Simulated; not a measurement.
**CaS: density, localisation and related maps**

Input

```
crystal:
  lattice:
    - [0.0, -2.8171861471, -2.8171861471]
    - [0.0, 2.8171861471, -2.8171861471]
    - [5.6343722943, 0.0, 0.0]
  atoms:
    - { symbol: Ca, position: [0.5, 0.5, 0.5] }
    - { symbol: Ca, position: [0.0, 0.0, 0.0] }
    - { symbol: S, position: [0.5, 0.5, 0.0] }
    - { symbol: S, position: [0.0, 0.0, 0.5] }
basis:
  ecutwfc: 420
kpoints:
  mp_grid: { grid: [6, 6, 4] }
hamiltonian:
  xc: pbesol
scf:
  occupations: { method: gaussian, width: 0.05 }
output:
  forces: true
  stress: true
  eigenvalues: true
  write_density: true
  write_potential: true
  elf: true
  volumetric_format: npy
```

Command:

```sh
dft run input.yaml --threads 2 --pin off --max-ram 5120MiB --backend cpu --events-out ev --progress --plain --runs-dir out
```

Below, planes, directions and counts refer to the conventional cell (a = 5.63 Å, b = 5.63 Å, c = 5.63 Å, α = 90.00°, β = 90.00°, γ = 90.00°).

Space group Fm-3m.

Computed with DFT PBEsol, scalar-relativistic, plane waves, PAW.

Core electrons are frozen (PAW), and the valence fields are smoothed inside the atomic spheres.

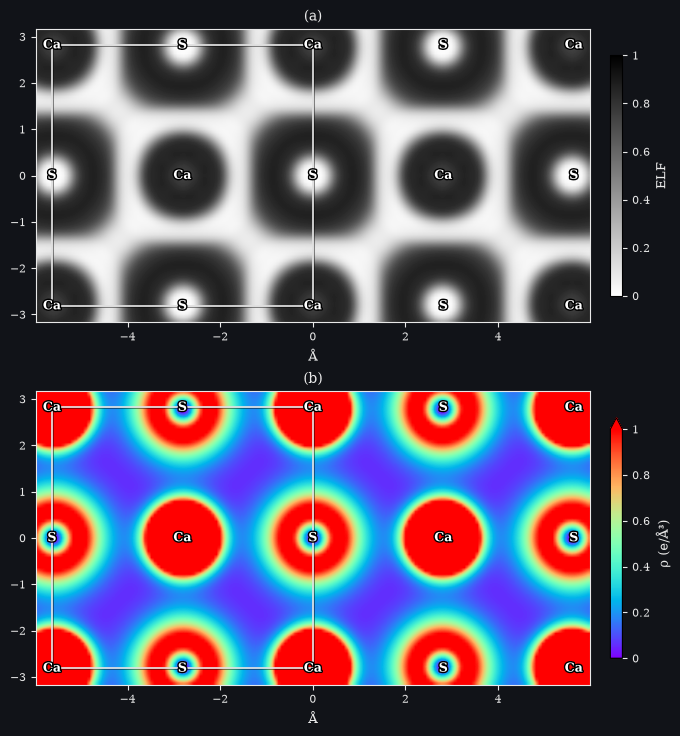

Figure 1. (a) electron localisation function; (b) valence pseudo-density on the (100) plane of the conventional cell.

Question: What do the fields say about this system?

Answer: Atoms in the plane: Ca and S. Ca–S (2.82 Å): ρ is about 0.21 e/Å³ halfway; the ELF peaks at about 0.85 in the valence shell of S, 0.9 Å from its nucleus, and is about 0.30 at the midpoint: a closed-shell, largely ionic contact. Between the atoms the lowest density in this plane is 0.06 e/Å³. The features right at Ca lie inside the PAW spheres, where the map follows smoothed inner orbitals and isn't to be read closely.

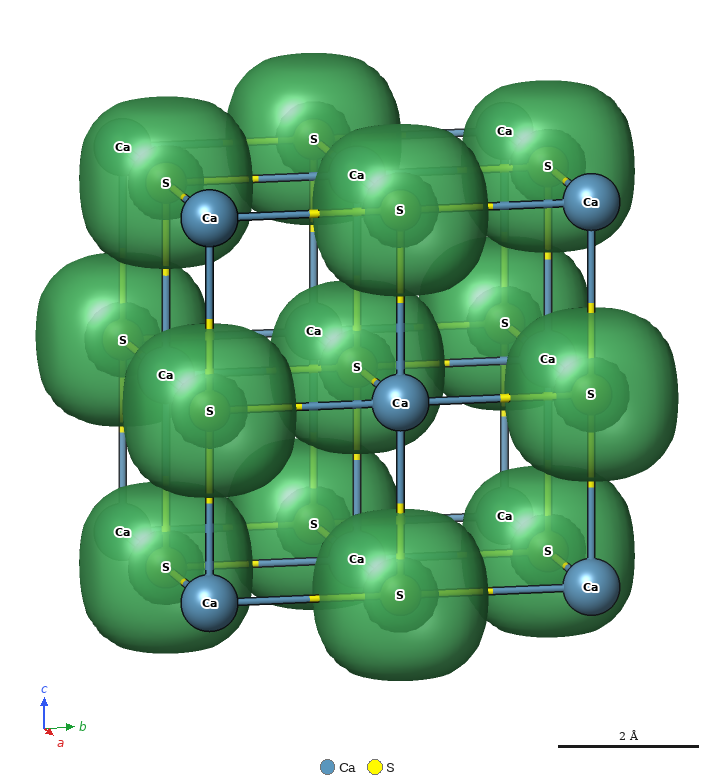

Figure 2. Isosurface of the ELF at 0.7 (green), seen slightly off an axis. Only the valence region is drawn (cores and ρ < 0.01 e/Å³ removed). Sticks mark near contacts.

Question: Describe the localisation domains.

Answer: The surface consists of four regions wrapped around S (the valence shell of each), counted in one cell of 8 atoms. Regions shared between cells count once.

Question: Metal or insulator at this level of theory?

Answer: It is gapped, with a Kohn–Sham gap of 2.2 eV on the k-point mesh, an upper bound to the gap of this method.

Run time: the PBEsol single point behind this (4 atoms in its input) needed 2.5 s on 2 threads of Arm Neoverse V1, with a peak memory of 0.35 GiB. The host was shared, so the time is rough. The program was a development build.
